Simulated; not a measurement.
**AlSiH (singlet): correlated methods under varied settings at angle Al2–Si1–H3 = 180.0°**

Aim: run AlSiH (singlet) at one geometry under a spread of methods, basis sets, frozen cores, active spaces and options, and see what each costs and gives.

Method: the settings change from run to run; program: unnamed code, Gaussian basis.

### Step 1. What is computed

The geometry derives from a PBE0/def2-TZVP stationary point (not a proven minimum). One angle is set to the value named; bond lengths are kept.

3 atoms, charge 0, spin multiplicity 1.

Atoms are counted from 1 here; the program's logs count them from 0.

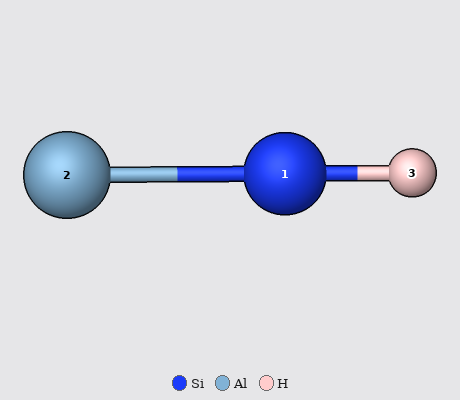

The structure; silicon blue, aluminium light blue, hydrogen pink; atoms are numbered from 1 in the order of the file.

As a file:

```xyz
3
charge 0, multiplicity 1
Si    0.0000    0.0000   -0.3672
Al    0.0000    0.0000    2.2793
H     0.0000    0.0000   -1.9122
```

### Step 2. CCSD on UHF/cc-pVDZ

Input file in.yaml:

```yaml
crystal:
  periodic: [false, false, false]
  atoms:
    - {symbol: Si, position_ang: [0.000000, 0.000000, -0.367175]}
    - {symbol: Al, position_ang: [0.000000, 0.000000, 2.279346]}
    - {symbol: H, position_ang: [0.000000, 0.000000, -1.912171]}
basis:
  gaussian: {orbitals: cc-pVDZ}
magnetization: {spin_polarized: true, initial_magnetization: 0}
correlation: {method: ccsd, electrons: valence}
```

The run is started by

```bash
dft run in.yaml --threads 1 --pin off --events-out ev --progress --plain --max-ram 2393MiB
```

What it wrote, cut to the lines that bear on the results:

```text
Functional definition: HF
  name "HF"
  cite "Fock, Z. Phys. 61, 126 (1930) doi:10.1007/BF01340294"
  parent pbe
[...]
411 factors; integrals over basis functions are off by at most 1.3e-3 eV
[...]
mean field -14458.39281227 eV, -531.3361356004 hartree, gradient 2.4e-6 eV, S^2 1.018756; 27 other end points of the search recorded, 0 dependent functions left out
determinant -14458.39281227 eV, -531.3361356004 hartree, with singles and doubles -14462.51393873 eV, -531.4875842043 hartree
determinant -14457.43797262 eV, -531.3010458905 hartree, with singles and doubles -14461.92019842 eV, -531.4657646504 hartree
determinant -14457.41608602 eV, -531.3002415726 hartree, with singles and doubles -14461.93664644 eV, -531.4663691040 hartree
determinant -14456.73712615 eV, -531.2752902578 hartree, with singles and doubles -14460.28670654 eV, -531.4057349309 hartree
determinant -14455.85953016 eV, -531.2430392000 hartree, with singles and doubles -14460.10598782 eV, -531.3990936404 hartree
determinant -14455.77633883 eV, -531.2399819749 hartree, with singles and doubles -14460.15166257 eV, -531.4007721564 hartree
determinant -14455.64843391 eV, -531.2352815557 hartree, with singles and doubles -14460.23101137 eV, -531.4036881712 hartree
determinant -14455.45078755 eV, -531.2280181860 hartree, with singles and doubles -14459.69875142 eV, -531.3841279789 hartree
determinant -14455.18512595 eV, -531.2182553021 hartree, with singles and doubles -14459.87568800 eV, -531.3906302781 hartree
determinant -14455.15065383 eV, -531.2169884751 hartree, with singles and doubles -14459.18072784 eV, -531.3650909635 hartree
10 core orbitals not correlated: weight in the atoms' cores, before any rotation towards them, 1.000 or more for the frozen orbitals, at most 0.000 for the correlated occupied ones
reference -14458.39281227 eV, -531.3361356004 hartree; 4, 4 occupied and 27, 27 virtual orbitals, 411 factors
second order -3.10586227 eV of doubles, -0.00000000 eV of singles
cycle   1  -4.12270799 eV  change   -1.6e-3 eV  update   6.0e-3
[...]
cycle  10  -4.13622293 eV  change   -5.1e-6 eV  update   7.4e-6
WARN: the results are in doubt because among natural orbitals full CI differs from the method by +0.754 eV
Total energy: -14462.52903521 eV, -531.4881389895 hartree
In doubt: among natural orbitals full CI differs from the method by +0.754 eV
```

Wall time 8.5 s (1 thread of Intel Xeon Platinum 8375C at 2.90GHz, shared host).

From the report: ⟨S²⟩ of the determinant 1.019 (pure singlet: 0.00); correlation -4.1362 eV; T1 0.026; largest double amplitude 0.11. The determinant is far from a pure spin state, so its energy mixes those of several spin states (harmless only where they are near-degenerate, as at dissociation). Mind the lines of doubt at the end of the log.

### Step 3. MP2 on RHF/def2-mTZVP

Input file in.yaml:

```yaml
crystal:
  periodic: [false, false, false]
  atoms:
    - {symbol: Si, position_ang: [0.000000, 0.000000, -0.367175]}
    - {symbol: Al, position_ang: [0.000000, 0.000000, 2.279346]}
    - {symbol: H, position_ang: [0.000000, 0.000000, -1.912171]}
basis:
  gaussian: {orbitals: def2-mTZVP}
magnetization: {spin_polarized: false}
correlation: {method: mp2, electrons: outside_noble_gas}
scf: {lower_state_search: off}
output: {forces: true}
```

Same command.

What it wrote, cut to the lines that bear on the results:

```text
Functional definition: HF
  name "HF"
  cite "Fock, Z. Phys. 61, 126 (1930) doi:10.1007/BF01340294"
  parent pbe
[...]
410 factors; integrals over basis functions are off by at most 7.5e-4 eV
[...]
mean field -14457.31285453 eV, -531.2964478854 hartree, gradient 9.8e-6 eV, S^2 0.000000; 0 other end points of the search recorded, 0 dependent functions left out; unrestricted orbitals would lower it
10 core orbitals not correlated: weight in the atoms' cores, before any rotation towards them, 1.000 or more for the frozen orbitals, at most 0.000 for the correlated occupied ones
reference -14457.31285453 eV, -531.2964478854 hartree; 4, 4 occupied and 33, 33 virtual orbitals, 410 factors
second order -2.89855467 eV of doubles, -0.00000000 eV of singles
[...]
Total energy: -14460.21140920 eV, -531.4029678048 hartree
Atom 0 at     0.000000     0.000000    -0.367175 Å, force     0.000000    -0.000000     0.136541 eV/Å
Atom 1 at     0.000000     0.000000     2.279346 Å, force    -0.000000    -0.000000    -0.761126 eV/Å
Atom 2 at     0.000000     0.000000    -1.912171 Å, force    -0.000000     0.000000     0.624585 eV/Å
Dipole moment:    -0.000000     0.000000     0.192186 e Å
Checks for a lower state left out: starts, cluster_reference, orbital_swaps, neighbouring_geometries, increment
```

Run time: 0.48 s. Hardware: 1 thread of Intel Xeon Platinum 8375C at 2.90GHz, shared host.

### Step 4. CCSDT on UHF/6-31G

Input file in.yaml:

```yaml
crystal:
  periodic: [false, false, false]
  atoms:
    - {symbol: Si, position_ang: [0.000000, 0.000000, -0.367175]}
    - {symbol: Al, position_ang: [0.000000, 0.000000, 2.279346]}
    - {symbol: H, position_ang: [0.000000, 0.000000, -1.912171]}
basis:
  gaussian: {orbitals: 6-31G}
magnetization: {spin_polarized: true, initial_magnetization: 0}
correlation: {method: ccsdt, electrons: valence}
```

The command is unchanged.

What it wrote, cut to the lines that bear on the results:

```text
Functional definition: HF
  name "HF"
  cite "Fock, Z. Phys. 61, 126 (1930) doi:10.1007/BF01340294"
  parent pbe
[...]
543 factors; integrals over basis functions are off by at most 1.0e-7 eV
[...]
mean field -14456.77535624 eV, -531.2766951874 hartree, gradient 2.0e-6 eV, S^2 1.000003; 18 other end points of the search recorded, 0 dependent functions left out
determinant -14456.77535624 eV, -531.2766951874 hartree, with singles and doubles -14459.32937730 eV, -531.3705537305 hartree
determinant -14455.34671581 eV, -531.2241936201 hartree, with singles and doubles -14457.34293642 eV, -531.2975533744 hartree
determinant -14454.29165429 eV, -531.1854208245 hartree, with singles and doubles -14457.19134835 eV, -531.2919826157 hartree
determinant -14454.27080549 eV, -531.1846546453 hartree, with singles and doubles -14456.89136564 eV, -531.2809584543 hartree
determinant -14454.16095346 eV, -531.1806176575 hartree, with singles and doubles -14457.32047825 eV, -531.2967280518 hartree
determinant -14453.85022827 eV, -531.1691987172 hartree, with singles and doubles -14456.23289851 eV, -531.2567602337 hartree
determinant -14453.50839012 eV, -531.1566363970 hartree, with singles and doubles -14456.23411031 eV, -531.2568047663 hartree
determinant -14455.96744598 eV, -531.2470050332 hartree, with singles and doubles -14458.65395611 eV, -531.3457324594 hartree
10 core orbitals not correlated: weight in the atoms' cores, before any rotation towards them, 1.000 or more for the frozen orbitals, at most 0.000 for the correlated occupied ones
reference -14456.77535624 eV, -531.2766951874 hartree; 4, 4 occupied and 14, 14 virtual orbitals, 543 factors
second order -1.66985380 eV of doubles, -0.00000000 eV of singles
cycle   1  -2.13481605 eV  change   -4.6e-1 eV  update   9.8e-2
[...]
cycle  25  -2.94936174 eV  change    2.0e-7 eV  update   2.4e-7
WARN: the results are in doubt because among natural orbitals full CI differs from the method by +0.846 eV
Total energy: -14459.72471798 eV, -531.3850822322 hartree
In doubt: among natural orbitals full CI differs from the method by +0.846 eV
```

Run time: 4.3 s. Hardware: 1 thread of Intel Xeon Platinum 8375C at 2.90GHz, shared host.

From the report: ⟨S²⟩ of the determinant 1.000 (pure singlet: 0.00); correlation -2.9494 eV; T1 0.017; largest double amplitude 0.62. The determinant is far from a pure spin state, so its energy mixes those of several spin states (harmless only where they are near-degenerate, as at dissociation). The program marks this result as in doubt; its last lines say why.

### Step 5. BCCD on UHF/STO-3G

in.yaml, as its differences from that of step 4:

```diff
@@ -7,4 +7,5 @@
 basis:
-  gaussian: {orbitals: 6-31G}
+  gaussian: {orbitals: STO-3G, point_charges: [{charge: 1.00, position_ang: [2.627, 0.235, 0.891]}]}
 magnetization: {spin_polarized: true, initial_magnetization: 0}
-correlation: {method: ccsdt, electrons: valence}
+correlation: {method: bccd, electrons: outside_noble_gas}
+scf: {lower_state_search: off}
```

Same command.

What it wrote, cut to the lines that bear on the results:

```text
Functional definition: HF
  name "HF"
  cite "Fock, Z. Phys. 61, 126 (1930) doi:10.1007/BF01340294"
  parent pbe
[...]
197 factors; integrals over basis functions are off by at most 3.3e-5 eV
[...]
mean field -14284.28916884 eV, -524.9379447157 hartree, gradient 8.5e-6 eV, S^2 0.000000; 0 other end points of the search recorded, 0 dependent functions left out
10 core orbitals not correlated: weight in the atoms' cores, before any rotation towards them, 1.000 or more for the frozen orbitals, at most 0.000 for the correlated occupied ones
reference -14284.28916884 eV, -524.9379447157 hartree; 4, 4 occupied and 5, 5 virtual orbitals, 197 factors
second order -1.57832103 eV of doubles, -0.00000000 eV of singles
cycle   1  -1.93239063 eV  change   -3.5e-1 eV  update   1.3e-1
[...]
cycle  18  -2.36307929 eV  change   -9.9e-6 eV  update   5.8e-6
Total energy: -14286.65224813 eV, -525.0247862780 hartree
Checks for a lower state left out: stability, starts, cluster_reference, orbital_swaps, neighbouring_geometries, increment
```

Wall time 0.18 s (1 thread of Intel Xeon Platinum 8375C at 2.90GHz, shared host).

From the report: ⟨S²⟩ of the determinant 0.000 (pure singlet: 0.00); correlation -2.3631 eV; largest double amplitude 0.18.

### Step 6. CCSD(T) on RHF/def2-SVPD

Input file in.yaml:

```yaml
crystal:
  periodic: [false, false, false]
  atoms:
    - {symbol: Si, position_ang: [0.000000, 0.000000, -0.367175]}
    - {symbol: Al, position_ang: [0.000000, 0.000000, 2.279346]}
    - {symbol: H, position_ang: [0.000000, 0.000000, -1.912171]}
basis:
  gaussian: {orbitals: def2-SVPD}
magnetization: {spin_polarized: false}
correlation: {method: ccsd_t, electrons: outside_noble_gas}
output: {forces: true}
```

Launched as before.

What it wrote, cut to the lines that bear on the results:

```text
Functional definition: HF
  name "HF"
  cite "Fock, Z. Phys. 61, 126 (1930) doi:10.1007/BF01340294"
  parent pbe
[...]
523 factors; integrals over basis functions are off by at most 9.7e-4 eV
[...]
mean field -14452.64569904 eV, -531.1249330845 hartree, gradient 1.2e-6 eV, S^2 0.000000; 4 other end points of the search recorded, 0 dependent functions left out; unrestricted orbitals would lower it
[...]
unrestricted determinant -14453.65144285 eV, -531.1618934878 hartree, S^2 1.0262
10 core orbitals not correlated: weight in the atoms' cores, before any rotation towards them, 1.000 or more for the frozen orbitals, at most 0.000 for the correlated occupied ones
reference -14452.64569904 eV, -531.1249330845 hartree; 4, 4 occupied and 42, 42 virtual orbitals, 523 factors
second order -3.61359676 eV of doubles, -0.00000000 eV of singles
cycle   1  -4.26280900 eV  change   -6.5e-1 eV  update   9.7e-2
[...]
cycle  16  -4.64155466 eV  change   -2.3e-6 eV  update   1.2e-6
perturbative correction -0.24827209 eV, -0.0091238309 hartree
[...]
Total energy: -14457.53552579 eV, -531.3046309031 hartree
Atom 0 at     0.000000     0.000000    -0.367175 Å, force     0.000000    -0.000000     0.290275 eV/Å
Atom 1 at     0.000000     0.000000     2.279346 Å, force     0.000000     0.000000    -0.752076 eV/Å
Atom 2 at     0.000000     0.000000    -1.912171 Å, force     0.000000    -0.000000     0.461801 eV/Å
Dipole moment:     0.000000    -0.000000     0.157291 e Å
```

Run time: 3.6 s. Hardware: 1 thread of Intel Xeon Platinum 8375C at 2.90GHz, shared host.

From the report: correlation -4.8898 eV; T1 0.029; largest double amplitude 0.15.

### Step 7. CASSCF(2,3)/def2-SVP

in.yaml, as its differences from that of step 6:

```diff
@@ -7,5 +7,4 @@
 basis:
-  gaussian: {orbitals: def2-SVPD}
-magnetization: {spin_polarized: false}
-correlation: {method: ccsd_t, electrons: outside_noble_gas}
+  gaussian: {orbitals: def2-SVP}
+correlation: {active_space: {window: {electrons: 2, orbitals: 3}, states: [{multiplicity: 1, weights: [1, 0.5]}]}}
 output: {forces: true}
```

Launched as before.

What it wrote, cut to the lines that bear on the results:

```text
Functional definition: HF
  name "HF"
  cite "Fock, Z. Phys. 61, 126 (1930) doi:10.1007/BF01340294"
  parent pbe
[...]
596 factors; integrals over basis functions are off by at most 1.8e-7 eV
[...]
mean field -14452.55180021 eV, -531.1214823664 hartree, gradient 1.9e-6 eV, S^2 0.000000; 4 other end points of the search recorded, 0 dependent functions left out
reference -14452.55180021 eV, -531.1214823664 hartree; 14, 14 occupied and 27, 27 virtual orbitals, 596 factors
state -14453.08875184 eV, -531.1412149748 hartree
state -14452.94142644 eV, -531.1358008663 hartree
[...]
Total energy: -14453.03964338 eV, -531.1394102719 hartree
Atom 0 at     0.000000     0.000000    -0.367175 Å, force     0.000000     0.000000     0.081955 eV/Å
Atom 1 at     0.000000     0.000000     2.279346 Å, force     0.000000     0.000000    -0.910865 eV/Å
Atom 2 at     0.000000     0.000000    -1.912171 Å, force    -0.000000     0.000000     0.828910 eV/Å
Dipole moment:    -0.000000     0.000000     0.190935 e Å
```

It took 1.4 s on 1 thread of Intel Xeon Platinum 8375C at 2.90GHz, shared host.

From the report: 9 determinants; active occupations (of the averaged states) 1.25, 0.73, 0.03.

### Step 8. BCCD(T) on RHF/cc-pVTZ

Input file in.yaml:

```yaml
crystal:
  periodic: [false, false, false]
  atoms:
    - {symbol: Si, position_ang: [0.000000, 0.000000, -0.367175]}
    - {symbol: Al, position_ang: [0.000000, 0.000000, 2.279346]}
    - {symbol: H, position_ang: [0.000000, 0.000000, -1.912171]}
basis:
  gaussian: {orbitals: cc-pVTZ}
magnetization: {spin_polarized: false}
hamiltonian: {pseudopotentials: {relativity: none}}
correlation: {method: bccd_t, electrons: outside_noble_gas}
```

Same command.

What it wrote, cut to the lines that bear on the results:

```text
Functional definition: HF
  name "HF"
  cite "Fock, Z. Phys. 61, 126 (1930) doi:10.1007/BF01340294"
  parent pbe
[...]
505 factors; integrals over basis functions are off by at most 1.1e-3 eV
[...]
mean field -14457.85606249 eV, -531.3164104098 hartree, gradient 2.2e-6 eV, S^2 0.000000; 7 other end points of the search recorded, 0 dependent functions left out; unrestricted orbitals would lower it
[...]
determinant -14457.85606249 eV, -531.3164104098 hartree, with singles and doubles -14463.18194353 eV, -531.5121329279 hartree
determinant -14451.72907951 eV, -531.0912479382 hartree, with singles and doubles -14458.23131929 eV, -531.3302008427 hartree
unrestricted determinant -14458.88165779 eV, -531.3541003418 hartree, S^2 1.0314
10 core orbitals not correlated: weight in the atoms' cores, before any rotation towards them, 1.000 or more for the frozen orbitals, at most 0.000 for the correlated occupied ones
reference -14457.85606249 eV, -531.3164104098 hartree; 4, 4 occupied and 68, 68 virtual orbitals, 505 factors
second order -4.26119633 eV of doubles, -0.00000000 eV of singles
cycle   1  -5.19876678 eV  change   -1.6e-1 eV  update   2.6e-2
[...]
cycle  13  -5.21354890 eV  change   -5.8e-6 eV  update   5.3e-6
perturbative correction -0.31348940 eV, -0.0115205230 hartree
Total energy: -14463.38310080 eV, -531.5195253210 hartree
```

Run time: 5.5 s. Hardware: 1 thread of Intel Xeon Platinum 8375C at 2.90GHz, shared host.

From the report: correlation -5.5270 eV; largest double amplitude 0.13.

### Step 9. MRCISD+Q(8,5)/6-31G*

Input file in.yaml:

```yaml
crystal:
  periodic: [false, false, false]
  atoms:
    - {symbol: Si, position_ang: [0.000000, 0.000000, -0.367175]}
    - {symbol: Al, position_ang: [0.000000, 0.000000, 2.279346]}
    - {symbol: H, position_ang: [0.000000, 0.000000, -1.912171]}
basis:
  gaussian: {orbitals: "6-31G*", fitting: {mean_field: def2-universal-jkfit}, point_charges: [{charge: 1.00, position_ang: [4.300, 0.476, 0.821]}]}
hamiltonian: {pseudopotentials: {relativity: scalar}}
correlation: {method: fic_mrcisd_q, electrons: valence, active_space: {window: {electrons: 8, orbitals: 5}, states: [{multiplicity: 1, weights: [1, 0.5, 1]}]}}
accuracy: high
```

Launched as before.

What it wrote, cut to the lines that bear on the results:

```text
Functional definition: HF
  name "HF"
  cite "Fock, Z. Phys. 61, 126 (1930) doi:10.1007/BF01340294"
  parent pbe
[...]
274 factors; integrals over basis functions are off by at most 8.5e-2 eV
[...]
mean field -14482.50409643 eV, -532.2222089501 hartree, gradient 1.7e-8 eV, S^2 0.000000; 7 other end points of the search recorded, 0 dependent functions left out; unrestricted orbitals would lower it
reference -14482.50409643 eV, -532.2222089501 hartree; 14, 14 occupied and 26, 26 virtual orbitals, 274 factors
state -14482.73170648 eV, -532.2305734650 hartree
state -14482.58670722 eV, -532.2252448405 hartree
state -14481.98300421 eV, -532.2030591640 hartree
contracted CI cycle   1: correlation 0.00000000 eV, 0.0000000000 hartree, residual 1.14e1 eV
contracted CI cycle   2: correlation -3.30531219 eV, -0.1214679827 hartree, residual 2.40e0 eV
[...]
contracted CI cycle   9: correlation -3.56914988 eV, -0.1311638390 hartree, residual 2.19e-3 eV
contracted CI cycle  10: correlation -3.56915004 eV, -0.1311638445 hartree, residual 6.52e-4 eV
contracted CI cycle  11: correlation -3.56915005 eV, -0.1311638451 hartree, residual 2.56e-4 eV
contracted CI cycle  12: correlation -3.56915005 eV, -0.1311638452 hartree, residual 1.08e-4 eV
contracted CI cycle  13: correlation -3.56915005 eV, -0.1311638452 hartree, residual 3.67e-5 eV
contracted CI cycle  14: correlation -3.56915005 eV, -0.1311638452 hartree, residual 1.33e-5 eV
contracted CI cycle  15: correlation -3.56915005 eV, -0.1311638452 hartree, residual 5.27e-6 eV
contracted CI cycle  16: correlation -3.56915005 eV, -0.1311638452 hartree, residual 1.94e-6 eV
contracted CI cycle  17: correlation -3.56915005 eV, -0.1311638452 hartree, residual 6.21e-7 eV
state -14481.98300421 eV, -532.2030591640 hartree; corrected -14486.06649809 eV, -532.3531247962 hartree
Total energy: -14486.43036548 eV, -532.3664966763 hartree
Relativity: scalar
```

Run time: 1.3 s. Hardware: 1 thread of Intel Xeon Platinum 8375C at 2.90GHz, shared host.

From the report: 25 determinants; active occupations (of the averaged states) 2.00, 2.00, 1.98, 1.01, 1.01.

### Step 10. CASSCF(6,6)/def2-mTZVP

Input file in.yaml:

```yaml
crystal:
  periodic: [false, false, false]
  atoms:
    - {symbol: Si, position_ang: [0.000000, 0.000000, -0.367175]}
    - {symbol: Al, position_ang: [0.000000, 0.000000, 2.279346]}
    - {symbol: H, position_ang: [0.000000, 0.000000, -1.912171]}
basis:
  gaussian: {orbitals: def2-mTZVP}
correlation: {active_space: {window: {electrons: 6, orbitals: 6}}}
accuracy: high
```

The command is unchanged.

What it wrote:

```text
Functional definition: HF
  name "HF"
  cite "Fock, Z. Phys. 61, 126 (1930) doi:10.1007/BF01340294"
  parent pbe
  exchange = exact_x
  correlation = 0
749 factors; integrals over basis functions are off by at most 3.6e-9 eV
mean field evaluation 1: about -14456.7114 eV, gradient 8.1e0 eV
mean field evaluation 2: about -14456.7137 eV, gradient 8.1e0 eV
mean field evaluation 4: about -14457.2965 eV, gradient 1.2e0 eV
mean field evaluation 8: about -14457.3129 eV, gradient 3.2e-3 eV
mean field evaluation 16: about -14454.4064 eV, gradient 5.7e0 eV
mean field evaluation 32: about -14450.4891 eV, gradient 5.4e0 eV
mean field evaluation 64: about -14454.1946 eV, gradient 2.1e1 eV
mean field -14457.31285226 eV, -531.2964478020 hartree, gradient 1.9e-8 eV, S^2 0.000000; 7 other end points of the search recorded, 0 dependent functions left out
reference -14457.31285226 eV, -531.2964478020 hartree; 14, 14 occupied and 33, 33 virtual orbitals, 749 factors
state -14458.63347922 eV, -531.3449799474 hartree
Total energy: -14458.63347922 eV, -531.3449799474 hartree
```

It took 5.5 s on 1 thread of Intel Xeon Platinum 8375C at 2.90GHz, shared host.

From the report: 400 determinants; active occupations 1.98, 1.91, 1.90, 0.11, 0.06, 0.04.

### Step 11. The runs in one table

 † marks a result that the program doubts.

| level | correlated | functions | energy (eV) | time |
| --- | --- | --- | --- | --- |
| CCSD on UHF/cc-pVDZ † | valence | 41 | -14462.5290 | 8.5 s |
| MP2 on RHF/def2-mTZVP | outside noble gas | 47 | -14460.2114 | 0.48 s |
| CCSDT on UHF/6-31G † | valence | 28 | -14459.7247 | 4.3 s |
| BCCD on UHF/STO-3G (beside a point charge) | outside noble gas | 19 | -14286.6522 | 0.18 s |
| CCSD(T) on RHF/def2-SVPD | outside noble gas | 56 | -14457.5355 | 3.6 s |
| CASSCF(2,3)/def2-SVP (mean of several states) |  | 41 | -14453.0396 | 1.4 s |
| BCCD(T) on RHF/cc-pVTZ | outside noble gas | 82 | -14463.3831 | 5.5 s |
| MRCISD+Q(8,5)/6-31G* (mean of several states, beside a point charge, relativity set) | valence | 40 | -14486.4304 | 1.3 s |
| CASSCF(6,6)/def2-mTZVP |  | 47 | -14458.6335 | 5.5 s |

### Step 12. Summary of results

| quantity | value |
| --- | --- |
| runs | 9 |
| quickest | BCCD on UHF/STO-3G (beside a point charge), 0.18 s |
| slowest | CCSD on UHF/cc-pVDZ †, 8.5 s |

**Reading.** Total energies in different bases, with other cores or another treatment of relativity can't be set against each other. CCSD on UHF/cc-pVDZ † took 47 times as long as BCCD on UHF/STO-3G (beside a point charge); the jobs differ in more than the method.
